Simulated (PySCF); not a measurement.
## Property calculation, with input and output: C3H6F2

The run: property calculation of C3H6F2, SMILES CC(F)CF. Method and program: M06-2X/6-31+G**, RKS (PySCF 2.14.0).

The geometry comes from this level: PBE0-D4/def2-TZVP.

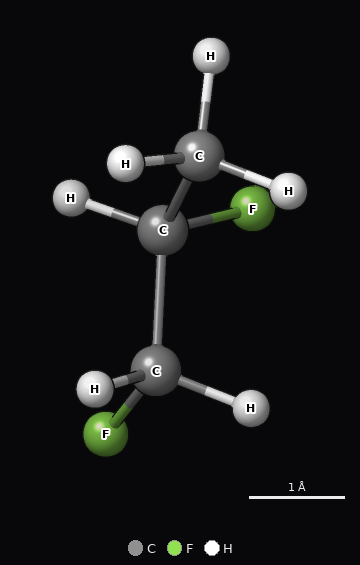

**Figure 1.** The structure (ball-and-stick view, seen at an oblique angle). Bond lengths as drawn: C–C 1.50 to 1.51 Å, C–F 1.38 to 1.39 Å and C–H 1.09 to 1.10 Å.

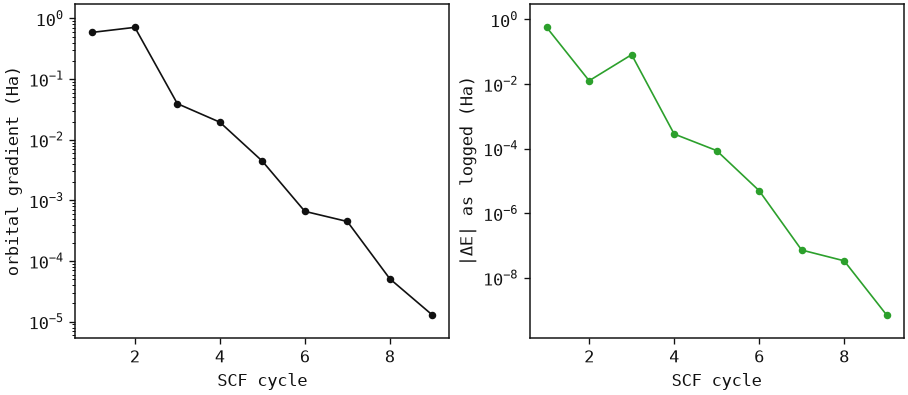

**Figure 2.** Convergence of the self-consistent field: orbital gradient and size of the energy change against the SCF cycle. The residual falls almost steadily, with no more than small rises.

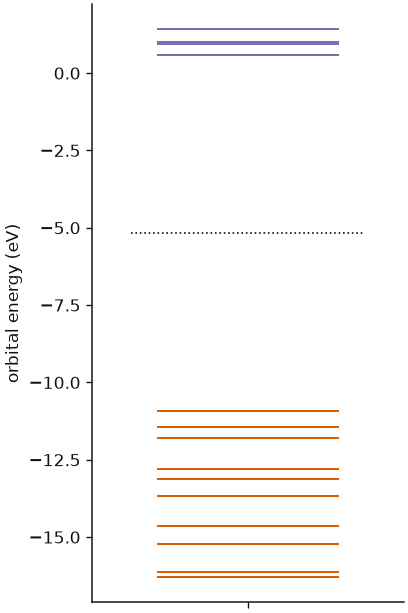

**Figure 3.** Orbital energies near the frontier; the dotted line parts filled from empty levels, and levels within 0.02 eV of each other stand side by side. Highest filled −10.91 eV, lowest empty 0.57 eV, 11.48 eV apart.

The input and output of the run follow.

Input (calc.py):
```python
# CC(F)CF
import numpy
from pyscf import gto, scf, dft, lo

mol = gto.M(
    atom='''
C
C 1 1.508444
F 2 1.388087 1 108.9928
C 2 1.50423 3 108.58773 1 -122.49824
F 4 1.376926 2 110.82402 3 -67.74669
H 1 1.090346 2 109.78952 3 54.71731
H 1 1.092585 6 108.34702 2 121.16547
H 1 1.091891 6 108.34873 7 117.80413
H 2 1.095823 3 106.63655 4 -117.41414
H 4 1.094815 5 108.24976 2 120.60452
H 4 1.094513 10 109.50675 5 -117.87339
''',
    max_memory=1860,
    basis='6-31+g**',
    symmetry=True,
    cart=True,
    charge=0,
    verbose=4,
)

calc0 = dft.RKS(mol)
calc0.xc = 'm06-2x'
calc0.kernel()

e_tot = calc0.e_tot
print('E = %.10f Eh' % e_tot)
dip = calc0.dip_moment()
pop, q = calc0.mulliken_pop()
quad = calc0.quad_moment()
occ = calc0.mo_coeff[:, calc0.mo_occ > 0]
iaos = lo.vec_lowdin(lo.iao.iao(mol, occ), calc0.get_ovlp())
c = iaos.T @ calc0.get_ovlp() @ occ
pop_iao, q_iao = scf.hf.mulliken_pop(lo.iao.reference_mol(mol), (c * calc0.mo_occ[calc0.mo_occ > 0]) @ c.T, numpy.eye(c.shape[0]), verbose=0)
print('IAO charges', numpy.round(q_iao, 4))
```

Launch command:
```bash
OMP_NUM_THREADS=1 python calc.py
```

Log:
```
PySCF version 2.14.0

[INPUT] num. atoms = 11
[INPUT] num. electrons = 42
[INPUT] charge = 0
[INPUT] spin (= nelec alpha-beta = 2S) = 0
[INPUT] symmetry True subgroup None
[INPUT] Mole.unit = angstrom
[INPUT] Cartesian GTO integrals (6d 10f)
[INPUT] Symbol           X                Y                Z      unit          X                Y                Z       unit  Magmom
[INPUT]  1 C      0.000000000000   0.000000000000   0.000000000000 AA    0.000000000000   0.000000000000   0.000000000000 Bohr   0.0
[INPUT]  2 C      1.508444000000   0.000000000000   0.000000000000 AA    2.850546034243   0.000000000000   0.000000000000 Bohr   0.0
[INPUT]  3 F      1.960195990404   0.000000000000   1.312518822240 AA    3.704233572334   0.000000000000   2.480301107371 Bohr   0.0
[INPUT]  4 C      2.076719500752  -1.202501021663  -0.702682105253 AA    3.924431093965  -2.272397595453  -1.327876731562 Bohr   0.0
[INPUT]  5 F      3.440825266197  -1.084878884757  -0.848646837523 AA    6.502217395596  -2.050123970515  -1.603710099398 Bohr   0.0
[INPUT]  6 H     -0.369153884960   0.837497981689   0.592601839014 AA   -0.697599740393   1.582641815268   1.119855176649 Bohr   0.0
[INPUT]  7 H     -0.388550435221  -0.925045923720   0.432505006356 AA   -0.734253908149  -1.748083448477   0.817316009516 Bohr   0.0
[INPUT]  8 H     -0.386319662112   0.101286346473  -1.016230362942 AA   -0.730038357926   0.191403454991  -1.920397065427 Bohr   0.0
[INPUT]  9 H      1.904049846699   0.908481214731  -0.467959339973 AA    3.598132737782   1.716780685153  -0.884314989981 Bohr   0.0
[INPUT] 10 H      1.632210281728  -1.296971925087  -1.698727629732 AA    3.084430410166  -2.450921729665  -3.210129980425 Bohr   0.0
[INPUT] 11 H      1.869947039752  -2.107487567266  -0.122851777641 AA    3.533687772572  -3.982574313059  -0.232156213658 Bohr   0.0

nuclear repulsion = 190.703424920414
point group symmetry = C1
symmetry origin: [0. 0. 0.]
symmetry axis x: [1. 0. 0.]
symmetry axis y: [0. 1. 0.]
symmetry axis z: [0. 0. 1.]
num. orbitals of irrep A = 125
number of shells = 58
number of NR pGTOs = 202
number of NR cGTOs = 125
basis = 6-31+g**
ecp = {}

******** <class 'pyscf.dft.rks.RKS'> ********
method = RKS
initial guess = minao
damping factor = 0
level_shift factor = 0
DIIS = <class 'pyscf.scf.diis.CDIIS'>
diis_start_cycle = 1
diis_space = 8
diis_damp = 0
SCF conv_tol = 1e-09
SCF conv_tol_grad = None
SCF max_cycles = 50
direct_scf = True
direct_scf_tol = 1e-13
XC library pyscf.dft.libxc version 7.0.0
    S. Lehtola, C. Steigemann, M. J.T. Oliveira, and M. A.L. Marques.,  SoftwareX 7, 1–5 (2018)
XC functionals = m06-2x
    Y. Zhao and D. G. Truhlar.,  Theor. Chem. Acc. 120, 215 (2008)
    Y. Zhao and D. G. Truhlar.,  Theor. Chem. Acc. 120, 215 (2008)
radial grids:
    Treutler-Ahlrichs [JCP 102, 346 (1995); DOI:10.1063/1.469408] (M4) radial grids

becke partition: Becke, JCP 88, 2547 (1988); DOI:10.1063/1.454033
pruning grids: <function nwchem_prune>
grids dens level: 3
symmetrized grids: True
atomic radii adjust function: <function treutler_atomic_radii_adjust>
small_rho_cutoff = 0
Set gradient conv threshold to 3.16228e-05
Initial guess from minao.
tot grids = 129728
init E= -317.998332301439
  HOMO = -0.351171425065296  LUMO = 0.0111527137317992  gap/eV = 9.85934
cycle= 1 E= -317.427705847376  delta_E= 0.571  |g|= 0.59  |ddm|= 2.78
  HOMO = -0.37349957802344  LUMO = 0.0112673599393576  gap/eV = 10.47004
cycle= 2 E= -317.414994678441  delta_E= 0.0127  |g|= 0.714  |ddm|= 0.953
  HOMO = -0.401180634233039  LUMO = 0.0190865274750207  gap/eV = 11.43605
cycle= 3 E= -317.496422266574  delta_E= -0.0814  |g|= 0.0394  |ddm|= 0.49
  HOMO = -0.400222263850234  LUMO = 0.0203798623187161  gap/eV = 11.44517
cycle= 4 E= -317.496706839115  delta_E= -0.000285  |g|= 0.0195  |ddm|= 0.0491
  HOMO = -0.401187627575569  LUMO = 0.0210612107312773  gap/eV = 11.48998
cycle= 5 E= -317.496794159881  delta_E= -8.73e-05  |g|= 0.00444  |ddm|= 0.0242
  HOMO = -0.401066832361517  LUMO = 0.0209196883386724  gap/eV = 11.48284
cycle= 6 E= -317.496799183436  delta_E= -5.02e-06  |g|= 0.00066  |ddm|= 0.00479
  HOMO = -0.401096057035365  LUMO = 0.0209093943483953  gap/eV = 11.48335
cycle= 7 E= -317.496799256347  delta_E= -7.29e-08  |g|= 0.000449  |ddm|= 0.00102
  HOMO = -0.401100880079758  LUMO = 0.0209126194809546  gap/eV = 11.48357
cycle= 8 E= -317.496799290133  delta_E= -3.38e-08  |g|= 5.1e-05  |ddm|= 0.000399
  HOMO = -0.401098507464299  LUMO = 0.0209149974556349  gap/eV = 11.48357
cycle= 9 E= -317.496799290843  delta_E= -7.11e-10  |g|= 1.29e-05  |ddm|= 9.87e-05
  HOMO = -0.401099664720553  LUMO = 0.0209148509353634  gap/eV = 11.48360
Extra cycle  E= -317.496799290872  delta_E= -2.9e-11  |g|= 9.29e-06  |ddm|= 2.38e-05
converged SCF energy = -317.496799290872
E = -317.4967992909 Eh
Dipole moment(X, Y, Z, Debye): -2.77521, -0.05183, -1.55439
 ** Mulliken pop  **
pop of  0  C 1s           1.99374
pop of  0  C 2s           0.66315
pop of  0  C 3s           0.65069
pop of  0  C 4s           0.04888
pop of  0  C 2px          0.68859
pop of  0  C 2py          0.71710
pop of  0  C 2pz          0.71454
pop of  0  C 3px          0.24854
pop of  0  C 3py          0.38378
pop of  0  C 3pz          0.36323
pop of  0  C 4px          0.00050
pop of  0  C 4py          0.02073
pop of  0  C 4pz          0.01503
pop of  0  C 3dxx        -0.00138
pop of  0  C 3dxy         0.00542
pop of  0  C 3dxz         0.00384
pop of  0  C 3dyy        -0.00501
pop of  0  C 3dyz         0.00538
pop of  0  C 3dzz        -0.00520
pop of  1  C 1s           1.99413
pop of  1  C 2s           0.67858
pop of  1  C 3s           0.53084
pop of  1  C 4s          -0.04106
pop of  1  C 2px          0.71781
pop of  1  C 2py          0.74402
pop of  1  C 2pz          0.51780
pop of  1  C 3px          0.20109
pop of  1  C 3py          0.27944
pop of  1  C 3pz          0.13245
pop of  1  C 4px          0.00077
pop of  1  C 4py          0.01199
pop of  1  C 4pz          0.01342
pop of  1  C 3dxx         0.00248
pop of  1  C 3dxy         0.00824
pop of  1  C 3dxz         0.01563
pop of  1  C 3dyy        -0.00126
pop of  1  C 3dyz         0.01708
pop of  1  C 3dzz         0.01126
pop of  2  F 1s           1.99443
pop of  2  F 2s           0.97160
pop of  2  F 3s           0.88764
pop of  2  F 4s           0.01454
pop of  2  F 2px          1.16244
pop of  2  F 2py          1.18632
pop of  2  F 2pz          0.94457
pop of  2  F 3px          0.68876
pop of  2  F 3py          0.70383
pop of  2  F 3pz          0.55751
pop of  2  F 4px          0.04600
pop of  2  F 4py          0.05415
pop of  2  F 4pz          0.00467
pop of  2  F 3dxx         0.02516
pop of  2  F 3dxy         0.00032
pop of  2  F 3dxz         0.00431
pop of  2  F 3dyy         0.02340
pop of  2  F 3dyz         0.00323
pop of  2  F 3dzz         0.04394
pop of  3  C 1s           1.99399
pop of  3  C 2s           0.68037
pop of  3  C 3s           0.55014
pop of  3  C 4s           0.05987
pop of  3  C 2px          0.50398
pop of  3  C 2py          0.74023
pop of  3  C 2pz          0.75173
pop of  3  C 3px          0.09526
pop of  3  C 3py          0.26853
pop of  3  C 3pz          0.30098
pop of  3  C 4px          0.00298
pop of  3  C 4py          0.01145
pop of  3  C 4pz          0.00852
pop of  3  C 3dxx         0.01363
pop of  3  C 3dxy         0.01403
pop of  3  C 3dxz         0.01602
pop of  3  C 3dyy        -0.00157
pop of  3  C 3dyz         0.00790
pop of  3  C 3dzz        -0.00425
pop of  4  F 1s           1.99440
pop of  4  F 2s           0.97319
pop of  4  F 3s           0.88104
pop of  4  F 4s           0.02720
pop of  4  F 2px          0.92070
pop of  4  F 2py          1.18606
pop of  4  F 2pz          1.18866
pop of  4  F 3px          0.53893
pop of  4  F 3py          0.70377
pop of  4  F 3pz          0.70159
pop of  4  F 4px         -0.00012
pop of  4  F 4py          0.05114
pop of  4  F 4pz          0.04832
pop of  4  F 3dxx         0.04706
pop of  4  F 3dxy         0.00360
pop of  4  F 3dxz         0.00376
pop of  4  F 3dyy         0.02412
pop of  4  F 3dyz         0.00015
pop of  4  F 3dzz         0.02377
pop of  5  H 1s           0.52375
pop of  5  H 2s           0.27859
pop of  5  H 2px          0.00238
pop of  5  H 2py          0.00489
pop of  5  H 2pz          0.00350
pop of  6  H 1s           0.52465
pop of  6  H 2s           0.29169
pop of  6  H 2px          0.00249
pop of  6  H 2py          0.00549
pop of  6  H 2pz          0.00271
pop of  7  H 1s           0.52500
pop of  7  H 2s           0.29671
pop of  7  H 2px          0.00251
pop of  7  H 2py          0.00195
pop of  7  H 2pz          0.00624
pop of  8  H 1s           0.53507
pop of  8  H 2s           0.29637
pop of  8  H 2px          0.00241
pop of  8  H 2py          0.00578
pop of  8  H 2pz          0.00208
pop of  9  H 1s           0.53555
pop of  9  H 2s           0.30758
pop of  9  H 2px          0.00197
pop of  9  H 2py          0.00191
pop of  9  H 2pz          0.00650
pop of  10  H 1s          0.53346
pop of  10  H 2s          0.29415
pop of  10  H 2px         0.00109
pop of  10  H 2py         0.00584
pop of  10  H 2pz         0.00350
 ** Mulliken atomic charges  **
charge of    0C =     -0.51154
charge of    1C =      0.16531
charge of    2F =     -0.31681
charge of    3C =     -0.01383
charge of    4F =     -0.31736
charge of    5H =      0.18690
charge of    6H =      0.17298
charge of    7H =      0.16760
charge of    8H =      0.15829
charge of    9H =      0.14650
charge of   10H =      0.16196
Traceless quadrupole moment (Debye*A):

IAO charges [-0.4352  0.1846 -0.3443  0.0416 -0.3335  0.1618  0.1464  0.1479  0.1439
  0.1399  0.1468]
```

Key numbers:

| quantity | value |
| --- | --- |
| outcome | converged |
| total energy | −317.496799 hartree |
| basis functions | 125 |
| HOMO | −10.91 eV |
| LUMO | 0.57 eV |
| dipole moment | 3.18 D |
| hardware | 1 thread of Intel Xeon @ 2.50GHz (Skylake/Cascade Lake), 189 GiB of memory available, shared host |
| wall time | 48 s |
| peak memory | 0.76 GiB |
